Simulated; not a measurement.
## Run report: CuI, single-point calculation

- system: CuI (2 atoms in the cell)
- method: DFT PBE, scalar-relativistic, plane waves, PAW, no spin polarisation

The structure derives from an entry of the Crystallography Open Database. It belongs to a series of runs on one base structure; here: volume 28.026 Å³/atom.

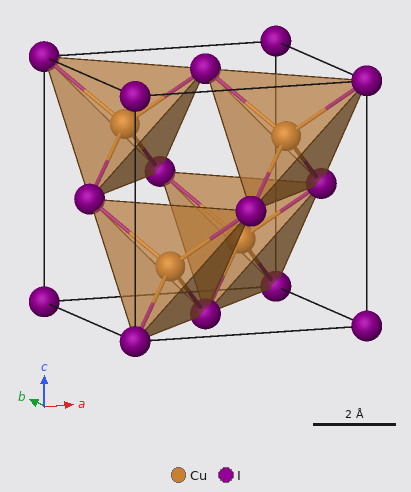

The structure (polyhedral view of the cell 4 times as large as that of the calculation, set on its symmetry axes, seen slightly off an axis; polyhedra are completed across the faces of the cell).

**Input file**
```yaml
crystal:
  lattice:
    - [0.0, 3.0375106546, 3.0375106546]
    - [3.0375106546, 0.0, 3.0375106546]
    - [3.0375106546, 3.0375106546, 0.0]
  atoms:
    - { symbol: Cu, position: [0.75, 0.75, 0.75] }
    - { symbol: I, position: [0.0, 0.0, 0.0] }
basis:
  ecutwfc: 420
  ecutrho_ratio: 4
kpoints:
  mp_grid: { grid: [10, 10, 10] }
hamiltonian:
  xc: pbe
scf:
  occupations: { method: gaussian, width: 0.05 }
output:
  forces: true
  stress: true
  eigenvalues: true
```

Hardware: 8 threads of Arm Neoverse V2, 24 GiB of memory available, shared host.

Launch command:
```bash
dft run input.yaml --threads 8 --pin off --max-ram 15360MiB --backend cpu --events-out ev --progress --plain --runs-dir out
```

**Log**
```
Engine: dft, aarch64-unknown-linux-gnu
Pseudopotentials: kind: paw
Pseudopotential: Cu, paw, valence charge 19, recommended cutoff 420 eV (normal), Cu.paw
Pseudopotential: I, paw, valence charge 17, recommended cutoff 420 eV (normal), I.paw
Functional definition: PBE
  parameter kappa = 0.804
  parameter beta = 0.06672455060314922
  exchange = pbe_x(kappa = kappa, mu = beta*pi^2/3)
  correlation = pbe_c(beta = beta)
Crystal: 2 atoms, lattice volume = 56.051 Å³
Basis set: ecut = 420 eV, 1067 PW (Γ), exchange–correlation on 60×60×60 points (8 copies of the dense FFT grid, shifted against one another)
Bands: 22, of which v1, the nominal top of the filled ones, is band 18 counted from 1 (17 counted from 0)
Symmetry: 24 space group operations
Space group: F-43m (ITA 216), of the structure as read, at distance tolerance 3.8e-5 Å
k-points: 47 of 1000 (time reversal used)
Non-local potential: Cu, projectors of the file, l = 0: 3, l = 1: 2, l = 2: 3, l = 3: 1
Non-local potential: I, projectors of the file, l = 0: 2, l = 1: 2, l = 2: 2, l = 3: 2
PAW form: soft (Blöchl's): semilocal exchange-correlation on the pseudo side does not see the compensation charge
PAW one-centre angular grid: Cu, 590 points (default); XC on 64 Gauss nodes
PAW one-centre angular grid: I, 590 points (default); XC on 64 Gauss nodes
Initial density: superposition of atomic densities (neutral atoms: chi_scale 0, normalization atom), corrected by the library's trained network
Initial wavefunctions: pseudopotential atomic-orbital guess
Functional: x = pbe(κ = 0.804, μ = 0.2195149727645171), c = pbe(β = 0.06672455060314922)
SCF iter   1: F=—  HF=-14138.366567 eV  |F-HF|=—  |Δ(HF+E_count)|=         —  Δρ=1.24e-3  dr2=7.18e-4  ethr=1.77e-3  ⟨swp⟩=6.2  Hψ=5093  notcnv=0
preconditioner: auto → none  [insulator: Δε(μ)=1.118 eV  Ē_g=8.939 eV  σ=0.050 eV  W_gap=1.00  n_scr=14 (ndim 8)  ℏωp=21.0 eV  f_vac=0.181  D(μ)=0.00/eV (n_scr^D=0)  ε∞_Penn≈6.5]
SCF iter   2: F=—  HF=-14138.366812 eV  |F-HF|=—  |Δ(HF+E_count)|=   2.46e-4  Δρ=2.16e-3  dr2=1.62e-3  ethr=1.99e-6  ⟨swp⟩=3.0  Hψ=2454  notcnv=0
SCF iter   3: F=—  HF=-14138.366463 eV  |F-HF|=—  |Δ(HF+E_count)|=   3.49e-4  Δρ=2.16e-4  dr2=2.21e-5  ethr=1.99e-6  ⟨swp⟩=2.0  Hψ=1823  notcnv=0
SCF iter   4: F=—  HF=-14138.366501 eV  |F-HF|=—  |Δ(HF+E_count)|=   3.79e-5  Δρ=6.27e-5  dr2=1.41e-6  ethr=6.15e-8  ⟨swp⟩=2.0  Hψ=1457  notcnv=0
SCF iter   5: F=—  HF=-14138.366507 eV  |F-HF|=—  |Δ(HF+E_count)|=   6.16e-6  Δρ=2.30e-5  dr2=2.85e-7  ethr=3.92e-9  ⟨swp⟩=2.0  Hψ=1681  notcnv=0
SCF iter   6: F=-14138.366508 eV  HF=-14138.366508 eV  |F-HF|=8.68e-9  |Δ(HF+E_count)|=   7.03e-7  Δρ=5.78e-6  dr2=1.19e-8  ethr=2.78e-10  ⟨swp⟩=7.0  Hψ=5013  notcnv=0
SCF 1 converged in 6 iterations: F = -14138.366508 eV  dr2 = 1.19e-8
  greatest PAW one-centre occupation: 1.000 electrons in one spin orbital (limit 2), on the Cu atom at site 0 (counted from 0), in its partial waves of l = 0
SCF converged after 6 iterations
Free energy (F): -14138.366508 eV
Harris-Foulkes:  -14138.366508 eV  (|F-HF|=8.68e-9)
Internal energy: -14138.366508 eV  (E = F + TS)
E sigma→0 (E₀):  -14138.366508 eV
Fermi energy:    8.624043 eV
--- Per-component energies (eV) ---
  E_band       = -869.857120
  E_kinetic    = 489.335312
  E_local      = -7636.656320  (includes V_loc(G=0)·N_el)
  E_nonlocal   = 313.716136
  E_hartree    = 3548.761564
  E_xc         = -215.181414
  E_vxc        = -240.965566  (∫ρ·V_xc dr)
  E_paw        = -6492.430824  (= ΣΔE_a)
  E_vpaw       = -892.802147  (= ΣTr[D̂ρ^β])
  E_aug_tail   = 0.000257  (compensation charges beyond the density's cutoff)
  E_ewald      = -4145.911218
  E_smearing   = -0.000000  (= −TS)
  E_closure    = 0.000000  (closes the sum)
  Σ components = -14138.366508   (vs F -14138.366508, Δ=0.00e0)
--- Forces (eV/Å), atoms counted from 1 ---
  atom   1  Cu     0.00000000    -0.00000000    -0.00000000
  atom   2  I     -0.00000000     0.00000000     0.00000000
  max |Σ_I F_I| component: 1.39e-17 eV/Å
--- Stress (GPa, compression-positive) ---
        0.075246      -0.000000       0.000000
       -0.000000       0.075246       0.000000
       -0.000000       0.000000       0.075246
  P = ⅓ Tr σ = 0.0752 GPa (0.752 kbar)
--- Band table (eV; the first three rows and the last of 47) ---
  k-point 0: bands = ["-103.3887", "-60.8028", "-60.8028", "-60.8028", "-37.6616", "-37.6616", "-37.6616", "-37.6570", "-37.6570", "-5.9290", "4.4446", "4.4446", "4.4446", "6.2452", "6.2452", "8.0697", "8.0697", "8.0697", "9.1759", "12.9521", "12.9521", "12.9521"]
  k-point 1: bands = ["-103.3887", "-60.8028", "-60.8028", "-60.8028", "-37.6617", "-37.6616", "-37.6616", "-37.6570", "-37.6570", "-5.8827", "4.2502", "4.4480", "4.4480", "6.2410", "6.2410", "7.6133", "7.9945", "7.9945", "9.6950", "12.8556", "13.0972", "13.0972"]
  k-point 2: bands = ["-103.3888", "-60.8028", "-60.8028", "-60.8028", "-37.6616", "-37.6616", "-37.6616", "-37.6570", "-37.6570", "-5.7565", "3.7486", "4.4557", "4.4557", "6.2353", "6.2353", "7.0393", "7.8110", "7.8110", "10.2302", "13.1111", "13.3944", "13.3944"]
  k-point 46: bands = ["-103.3888", "-60.8028", "-60.8028", "-60.8028", "-37.6617", "-37.6614", "-37.6611", "-37.6571", "-37.6568", "-5.1977", "2.8957", "3.6680", "4.2460", "6.1892", "6.2009", "6.3273", "6.5012", "6.8177", "12.2785", "12.3377", "14.5647", "14.7816"]
```

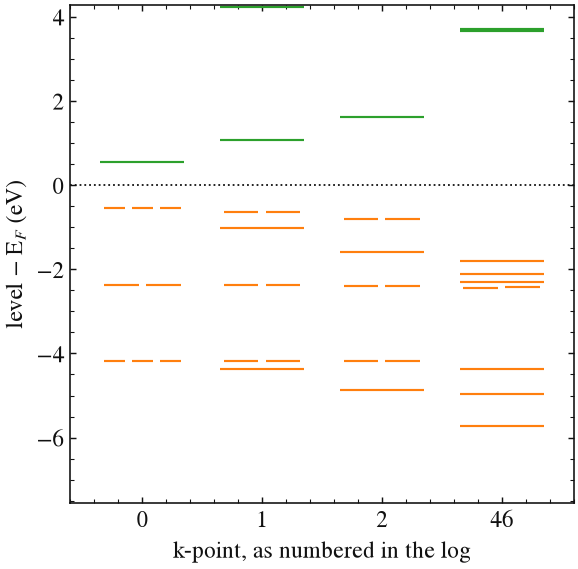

Kohn–Sham levels near the Fermi level (dotted) at the few k-points that the log prints; levels within 0.02 eV of each other stand side by side. Among these points the highest filled and lowest empty levels are 1.11 eV apart, which is the gap on the mesh.

**Summary**

| quantity | value |
| --- | --- |
| outcome | converged |
| space group (tolerance 0.01 Å) | F-43m (216) |
| electrons treated | 36 |
| free energy | −14138.3665 eV |
| Fermi energy | 8.624 eV |
| gap on the k-point mesh | 1.11 eV |
| pressure | 0.08 GPa |
| largest force (length of the vector) | under 0.001 eV/Å |
| wall time | 0.73 s (CPU time 4.5 s) |
| peak memory | 0.44 GiB |
